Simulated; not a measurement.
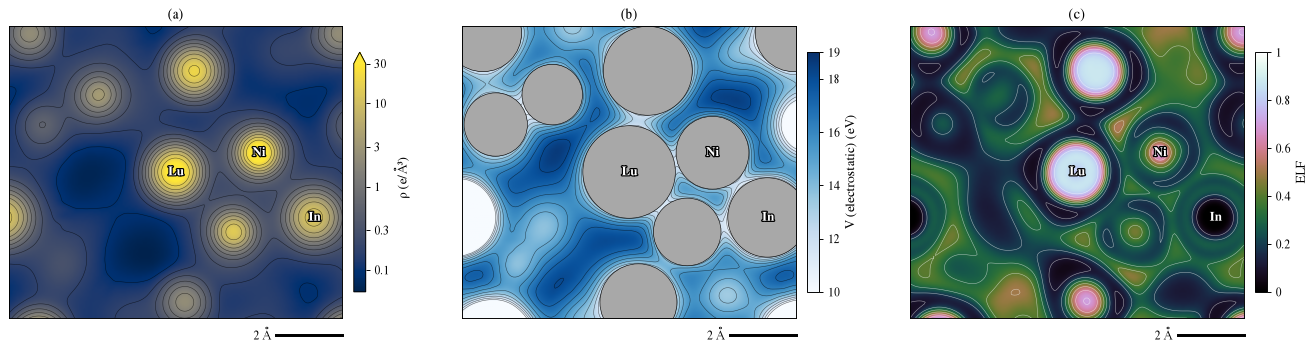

Lu2InNi2 (amorphous cell). (a) valence electron density; (b) electrostatic potential energy of an electron; (c) ELF on the (111) plane of the calculation cell. Grey discs cover the atomic cores in the potential map.

Not relaxed (largest force 0.8 eV/Å); computed without spin polarisation.

The calculation used an electronic-structure code, DFT PBEsol, scalar-relativistic, plane waves, PAW.

Core electrons are frozen (PAW), and the valence fields are smoothed inside the atomic spheres.

```
In Lu Ni
1.0
     6.65186    0.00000    0.00000
     0.00000    6.65186    0.00000
     0.00000    0.00000    6.65186
In Lu Ni
3 6 6
Direct
  0.20229 0.94872 0.63171
  0.51476 0.44705 0.15290
  0.75164 0.05299 0.46464
  0.55591 0.19032 0.81565
  0.58292 0.68570 0.76096
  0.04983 0.36415 0.24946
  0.83521 0.77358 0.15511
  0.32459 0.85657 0.20554
  0.03564 0.36296 0.73744
  0.13332 0.69587 0.91639
  0.94792 0.68776 0.52282
  0.29707 0.55977 0.49943
  0.87542 0.96083 0.82127
  0.67865 0.43280 0.49289
  0.38923 0.22083 0.44283
```

**What do the fields say about this system?**

- The section cuts through In, Lu and Ni sites.
- Atoms just off the plane (Lu, 0.4 Å away and Ni, 0.4 Å away) can leave unmarked features too.
- Between the atoms the lowest density in this plane is 0.05 e/Å³.
- The features right at Lu and Ni lie inside the PAW spheres, where the map follows smoothed inner orbitals and isn't to be read closely.
- Outside the cores the potential energy rises away from the atoms and is highest about 1.8 Å from the nearest atoms; its zero is arbitrary.

The PBEsol single point behind this (15 atoms in its input) took 27 s on 8 threads of Arm Neoverse V2, with a peak memory of 2.4 GiB. The command was `dft run input.yaml --threads 8 --pin off --max-ram 14336MiB --backend cpu --events-out ev --progress --plain --runs-dir out`. The host was shared with other jobs. The program was a development build.
